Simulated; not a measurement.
**Molecular dynamics of GeHClOF2 (part 1 of 2)**

GeHClOF2, SMILES [OH][Ge]([F])([F])[Cl], computed with RKS PBE-d3bjatm/def2-SVP.

The geometry comes from this level: PBE0-D4/def2-TZVP. Figures and captions count atoms from 1; the log counts them from 0 in places.

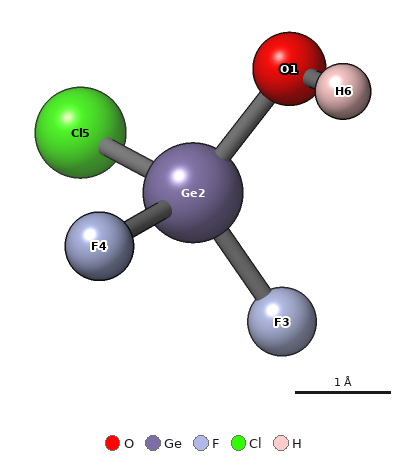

*The structure as given in the input (ball-and-stick view, seen at a tilt; atoms are numbered from 1 in the order of the input). Sticks mark near contacts.*

Bond lengths as drawn: Cl–Ge 2.09 Å, F–Ge 1.71 Å, Ge–O 1.74 Å and H–O 0.96 Å.

The input:
```yaml
crystal:
  periodic: [false, false, false]
  atoms:
    - {symbol: O, position_ang: [-0.909490, 0.534475, 0.927297]}
    - {symbol: Ge, position_ang: [0.223614, -0.017408, -0.265094]}
    - {symbol: F, position_ang: [1.589877, -0.730949, 0.475919]}
    - {symbol: F, position_ang: [-0.454063, -1.265747, -1.217727]}
    - {symbol: Cl, position_ang: [0.809756, 1.582378, -1.476385]}
    - {symbol: H, position_ang: [-1.217594, -0.166849, 1.509790]}
basis:
  gaussian: {orbitals: def2-SVP}
hamiltonian: {xc: {name: PBE}, dispersion: d3bjatm}
md: {timestep: 2 fs, n_steps: 30, ensemble: nvt_langevin, temperature: 700, initial_velocities: maxwell_boltzmann, friction: 0.01, seed: 604}
```

Machine: 4 threads of Intel Xeon, 15 GiB of memory available, shared host.

Run as:
```bash
dft run in.yaml --threads 4 --pin off --events-out ev --progress --plain --max-ram 10444MiB
```

What the program printed:
```
Functional definition: PBE
  name "PBE"
  cite "Perdew, Burke & Ernzerhof, Phys. Rev. Lett. 77, 3865 (1996) doi:10.1103/PhysRevLett.77.3865"
  parent pbe
  parameter kappa = 0.804
  parameter beta = 0.06672455060314922
  exchange = pbe_x(kappa = kappa, mu = beta*pi^2/3)
  correlation = pbe_c(beta = beta)
1043 factors; their error is unknown
mean field evaluation 1: about -76495.6586 eV, gradient 7.2e1 eV
mean field evaluation 2: about -76459.5805 eV, gradient 1.6e2 eV
mean field evaluation 4: about -76503.5818 eV, gradient 1.3e1 eV
mean field evaluation 8: about -76503.8731 eV, gradient 2.5e-1 eV
mean field evaluation 16: about -76503.8041 eV, gradient 2.4e-4 eV
mean field -76503.80407248 eV, -2811.4629435229 hartree, gradient 1.6e-5 eV, S^2 0.000000; 0 other end points of the search recorded, 0 dependent functions left out
the calculation of the forces begins
reference -76503.80410013 eV, -2811.4629445387 hartree; 38, 38 occupied and 59, 59 virtual orbitals, 1043 factors
md step     0: t =     0.00 fs  T =   583.3 K  F+E_penalty+E_count = -76503.91714240 eV  E_kin = 0.452410 eV  (27 SCF iters)
these checks for a lower state are left out or cut short: starts, cluster_reference, orbital_swaps, neighbouring_geometries, increment
1043 factors; their error is unknown
mean field -76503.66757727 eV, -2811.4579274165 hartree, gradient 2.3e-5 eV, S^2 0.000000; 0 other end points of the search recorded, 0 dependent functions left out
the calculation of the forces begins
reference -76503.66760510 eV, -2811.4579284391 hartree; 38, 38 occupied and 59, 59 virtual orbitals, 1043 factors
md step     1: t =     2.00 fs  T =   519.9 K  F+E_penalty+E_count = -76503.78047625 eV  E_kin = 0.403248 eV  (28 SCF iters, 3 dispersion substeps)
[... from here on the SCF iterations and repeated set-up lines of each step are left out, up to the last step ...]
md step     2: t =     4.00 fs  T =   523.3 K  F+E_penalty+E_count = -76503.80841779 eV  E_kin = 0.405883 eV  (26 SCF iters, 3 dispersion substeps)
md step     3: t =     6.00 fs  T =   518.6 K  F+E_penalty+E_count = -76503.78532458 eV  E_kin = 0.402241 eV  (29 SCF iters, 3 dispersion substeps)
md step     4: t =     8.00 fs  T =   456.2 K  F+E_penalty+E_count = -76503.71995239 eV  E_kin = 0.353836 eV  (28 SCF iters, 3 dispersion substeps)
md step     5: t =    10.00 fs  T =   481.5 K  F+E_penalty+E_count = -76503.71433064 eV  E_kin = 0.373436 eV  (29 SCF iters, 3 dispersion substeps)
md step     6: t =    12.00 fs  T =   446.5 K  F+E_penalty+E_count = -76503.68736224 eV  E_kin = 0.346254 eV  (27 SCF iters, 3 dispersion substeps)
md step     7: t =    14.00 fs  T =   515.6 K  F+E_penalty+E_count = -76503.81979793 eV  E_kin = 0.399879 eV  (29 SCF iters, 3 dispersion substeps)
md step     8: t =    16.00 fs  T =   400.5 K  F+E_penalty+E_count = -76503.70087096 eV  E_kin = 0.310607 eV  (29 SCF iters, 3 dispersion substeps)
md step     9: t =    18.00 fs  T =   525.3 K  F+E_penalty+E_count = -76503.82832413 eV  E_kin = 0.407429 eV  (29 SCF iters, 3 dispersion substeps)
md step    10: t =    20.00 fs  T =   387.3 K  F+E_penalty+E_count = -76503.72416467 eV  E_kin = 0.300360 eV  (29 SCF iters, 3 dispersion substeps)
md step    11: t =    22.00 fs  T =   515.3 K  F+E_penalty+E_count = -76503.87165473 eV  E_kin = 0.399654 eV  (29 SCF iters, 3 dispersion substeps)
md step    12: t =    24.00 fs  T =   436.9 K  F+E_penalty+E_count = -76503.63654180 eV  E_kin = 0.338853 eV  (30 SCF iters, 3 dispersion substeps)
md step    13: t =    26.00 fs  T =   528.4 K  F+E_penalty+E_count = -76503.77407423 eV  E_kin = 0.409818 eV  (30 SCF iters, 3 dispersion substeps)
md step    14: t =    28.00 fs  T =   427.6 K  F+E_penalty+E_count = -76503.59782771 eV  E_kin = 0.331591 eV  (26 SCF iters, 3 dispersion substeps)
md step    15: t =    30.00 fs  T =   608.9 K  F+E_penalty+E_count = -76503.78790308 eV  E_kin = 0.472212 eV  (29 SCF iters, 3 dispersion substeps)
md step    16: t =    32.00 fs  T =   406.0 K  F+E_penalty+E_count = -76503.55451611 eV  E_kin = 0.314911 eV  (30 SCF iters, 3 dispersion substeps)
md step    17: t =    34.00 fs  T =   598.5 K  F+E_penalty+E_count = -76503.70095393 eV  E_kin = 0.464198 eV  (30 SCF iters, 3 dispersion substeps)
md step    18: t =    36.00 fs  T =   505.6 K  F+E_penalty+E_count = -76503.50904754 eV  E_kin = 0.392156 eV  (28 SCF iters, 3 dispersion substeps)
md step    19: t =    38.00 fs  T =   742.3 K  F+E_penalty+E_count = -76503.75734516 eV  E_kin = 0.575662 eV  (30 SCF iters, 3 dispersion substeps)
md step    20: t =    40.00 fs  T =   488.3 K  F+E_penalty+E_count = -76503.39595865 eV  E_kin = 0.378701 eV  (30 SCF iters, 3 dispersion substeps)
md step    21: t =    42.00 fs  T =   732.1 K  F+E_penalty+E_count = -76503.62414198 eV  E_kin = 0.567765 eV  (33 SCF iters, 3 dispersion substeps)
md step    22: t =    44.00 fs  T =   471.8 K  F+E_penalty+E_count = -76503.31371024 eV  E_kin = 0.365931 eV  (26 SCF iters, 3 dispersion substeps)
md step    23: t =    46.00 fs  T =   815.7 K  F+E_penalty+E_count = -76503.66303605 eV  E_kin = 0.632641 eV  (27 SCF iters, 3 dispersion substeps)
md step    24: t =    48.00 fs  T =   578.5 K  F+E_penalty+E_count = -76503.23501466 eV  E_kin = 0.448687 eV  (33 SCF iters, 3 dispersion substeps)
md step    25: t =    50.00 fs  T =  1026.8 K  F+E_penalty+E_count = -76503.64345568 eV  E_kin = 0.796335 eV  (33 SCF iters, 3 dispersion substeps)
md step    26: t =    52.00 fs  T =   648.5 K  F+E_penalty+E_count = -76503.24124720 eV  E_kin = 0.502953 eV  (29 SCF iters, 3 dispersion substeps)
md step    27: t =    54.00 fs  T =  1052.4 K  F+E_penalty+E_count = -76503.57354207 eV  E_kin = 0.816174 eV  (26 SCF iters, 3 dispersion substeps)
md step    28: t =    56.00 fs  T =   700.7 K  F+E_penalty+E_count = -76503.53981497 eV  E_kin = 0.543408 eV  (33 SCF iters, 3 dispersion substeps)
md step    29: t =    58.00 fs  T =   835.0 K  F+E_penalty+E_count = -76503.82278163 eV  E_kin = 0.647562 eV  (26 SCF iters, 3 dispersion substeps)
these checks for a lower state are left out or cut short: starts, cluster_reference, orbital_swaps, neighbouring_geometries, increment
1043 factors; their error is unknown
mean field evaluation 224: about -76503.5184 eV, gradient 1.7e-4 eV
mean field -76503.51840550 eV, -2811.4524454548 hartree, gradient 2.7e-5 eV, S^2 0.000000; 0 other end points of the search recorded, 0 dependent functions left out
the calculation of the forces begins
reference -76503.51843367 eV, -2811.4524464901 hartree; 38, 38 occupied and 59, 59 virtual orbitals, 1043 factors
1043 factors; their error is unknown
mean field -76503.51840550 eV, -2811.4524454548 hartree, gradient 2.7e-5 eV, S^2 0.000000; 1 other end points of the search recorded, 0 dependent functions left out
the calculation of the forces begins
reference -76503.51843367 eV, -2811.4524464901 hartree; 38, 38 occupied and 59, 59 virtual orbitals, 1043 factors
md step    30: t =    60.00 fs  T =   739.0 K  F+E_penalty+E_count = -76503.62944374 eV  E_kin = 0.573115 eV  (28 SCF iters, 3 dispersion substeps)
```

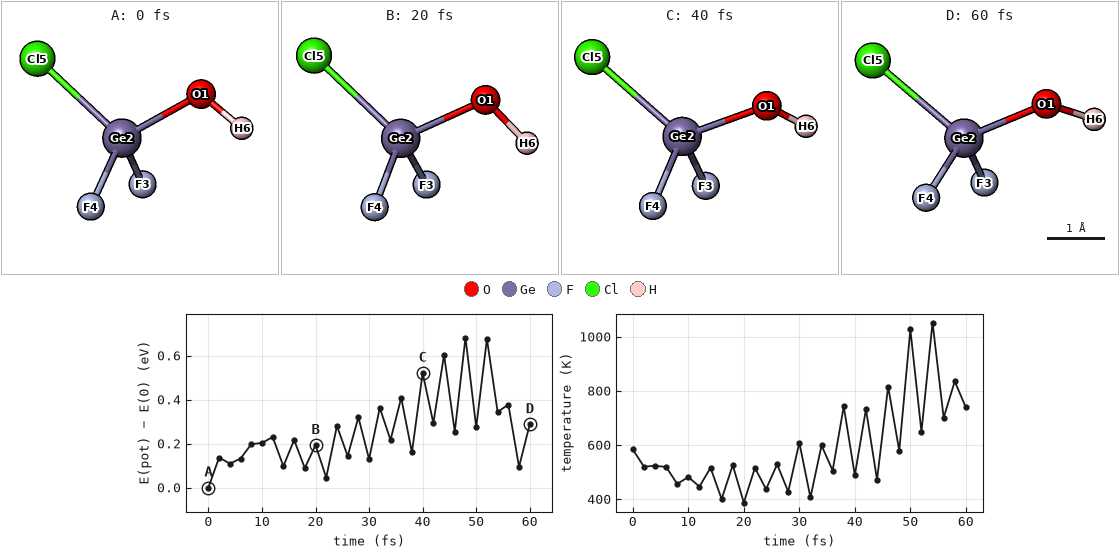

*Frames of the molecular dynamics (ball-and-stick, seen at a tilt) above the curves, on which the letters mark them.*

The trajectory kept here has 31 frames over 60 fs. The temperature starts at 583 K, ranges from 387 to 1052 K and averages 684 K over the second half. The potential energy ends 0.288 eV above its first value. After an unweighted best fit of the last frame on the first, the root-mean-square displacement is 0.28 Å, and H6 has moved furthest (0.44 Å).

```
Total energy: -76503.62947191 eV, -2811.4565270702 hartree
Atom 0 at    -0.878524     0.575799     1.204714 Å, force     1.704252    -1.118582     3.226667 eV/Å
Atom 1 at     0.109270    -0.000394    -0.141172 Å, force     0.378713     0.210982    -0.206745 eV/Å
Atom 2 at     1.504056    -0.909048     0.439916 Å, force    -0.630766     0.248698    -0.180250 eV/Å
Atom 3 at    -0.982699    -0.944912    -1.081974 Å, force    -0.058375    -0.562194    -0.128992 eV/Å
Atom 4 at     0.772045     1.447258    -1.589988 Å, force     0.039893    -0.031556     0.401456 eV/Å
Atom 5 at    -0.435696     0.212949     2.132689 Å, force    -1.433717     1.252652    -3.112135 eV/Å
Dipole moment:     0.096608     0.068215     0.432737 e Å
```

Trajectory as extended XYZ (Å, eV, eV/Å), 31 frames, from step=0 to step=30:
```
6
Properties=species:S:1:pos:R:3:forces:R:3 step=0 time_fs=0.0 energy=-76503.91714 temperature=583.3
O    -0.9095    0.5345    0.9273   -0.2562   0.8204   0.0579
Ge    0.2236   -0.0174   -0.2651   -0.0658   0.2191   0.0088
F     1.5899   -0.7309    0.4759    0.7088  -0.3745   0.3886
F    -0.4541   -1.2657   -1.2177   -0.3539  -0.6521  -0.4919
Cl    0.8098    1.5824   -1.4764    0.1702   0.5317  -0.3727
H    -1.2176   -0.1668    1.5098   -0.2031  -0.5446   0.4093
6
Properties=species:S:1:pos:R:3:forces:R:3 step=1 time_fs=2.0 energy=-76503.78048 temperature=519.9
O    -0.9062    0.5430    0.9385   -1.1355  -2.1818   2.0668
Ge    0.2221   -0.0200   -0.2692    0.2998   0.7893   0.4301
F     1.5903   -0.7365    0.4839    0.5238  -0.2974   0.2530
F    -0.4659   -1.2552   -1.2021   -0.5573  -1.0671  -0.8087
Cl    0.8168    1.5863   -1.4847    0.1294   0.3814  -0.2860
H    -1.1809   -0.2888    1.5382    0.7397   2.3756  -1.6552
6
Properties=species:S:1:pos:R:3:forces:R:3 step=2 time_fs=4.0 energy=-76503.80842 temperature=523.3
O    -0.9044    0.5477    0.9559   -0.5543  -2.1277   1.3335
Ge    0.2213   -0.0210   -0.2726    0.5944   1.3951   0.8419
F     1.5919   -0.7425    0.4908    0.3089  -0.1995   0.1177
F    -0.4789   -1.2464   -1.1860   -0.7447  -1.4011  -1.0526
Cl    0.8242    1.5900   -1.4936    0.0856   0.2286  -0.1959
H    -1.1189   -0.3177    1.4966    0.3101   2.1044  -1.0446
6
Properties=species:S:1:pos:R:3:forces:R:3 step=3 time_fs=6.0 energy=-76503.78533 temperature=518.6
O    -0.9041    0.5462    0.9784    0.7470   1.5340  -1.4732
Ge    0.2215   -0.0209   -0.2762    0.7545   1.9112   1.1221
F     1.5926   -0.7476    0.4971    0.1242  -0.1154   0.0047
F    -0.4961   -1.2405   -1.1712   -0.8548  -1.5705  -1.1657
Cl    0.8311    1.5935   -1.5018    0.0451   0.0939  -0.1175
H    -1.0477   -0.2692    1.4168   -0.8161  -1.8531   1.6295
6
Properties=species:S:1:pos:R:3:forces:R:3 step=4 time_fs=8.0 energy=-76503.71995 temperature=456.2
O    -0.9033    0.5470    0.9982    0.9358   1.6937  -1.8256
Ge    0.2217   -0.0199   -0.2786    0.7994   2.1938   1.3348
F     1.5913   -0.7524    0.5042    0.0025  -0.0586  -0.0943
F    -0.5164   -1.2354   -1.1573   -0.8928  -1.6378  -1.2161
Cl    0.8366    1.5976   -1.5091    0.0126  -0.0190  -0.0533
H    -0.9997   -0.2882    1.4021   -0.8575  -2.1721   1.8545
6
Properties=species:S:1:pos:R:3:forces:R:3 step=5 time_fs=10.0 energy=-76503.71433 temperature=481.5
O    -0.8987    0.5517    1.0120    0.5038  -2.4846   0.1998
Ge    0.2224   -0.0182   -0.2788    0.7374   2.1943   1.5168
F     1.5879   -0.7573    0.5149   -0.0613  -0.0211  -0.1912
F    -0.5375   -1.2315   -1.1442   -0.8557  -1.6074  -1.2161
Cl    0.8414    1.6016   -1.5167   -0.0174  -0.1242   0.0119
H    -0.9756   -0.3811    1.4567   -0.3068   2.0430  -0.3212
6
Properties=species:S:1:pos:R:3:forces:R:3 step=6 time_fs=12.0 energy=-76503.68736 temperature=446.5
O    -0.8918    0.5507    1.0241    0.4775  -2.8826   0.5058
Ge    0.2229   -0.0157   -0.2771    0.6138   1.9752   1.5239
F     1.5826   -0.7638    0.5257   -0.1068   0.0188  -0.2718
F    -0.5606   -1.2303   -1.1325   -0.7259  -1.4145  -1.1076
Cl    0.8462    1.6045   -1.5235   -0.0550  -0.2248   0.0882
H    -0.9592   -0.3883    1.5026   -0.2036   2.5279  -0.7385
6
Properties=species:S:1:pos:R:3:forces:R:3 step=7 time_fs=14.0 energy=-76503.81980 temperature=515.6
O    -0.8857    0.5437    1.0365    0.7315   0.0168  -1.0338
Ge    0.2226   -0.0128   -0.2734    0.4216   1.7151   1.3352
F     1.5754   -0.7707    0.5319   -0.0984   0.0365  -0.2973
F    -0.5846   -1.2306   -1.1219   -0.5420  -1.1198  -0.9287
Cl    0.8508    1.6070   -1.5306   -0.1102  -0.3424   0.1928
H    -0.9475   -0.2981    1.5136   -0.4025  -0.3063   0.7319
```

The run behind this (6 atoms in its input) took 22 s (wall time) on 4 threads of Intel Xeon Platinum 8488C. The machine was shared with other jobs. The program was a development build.
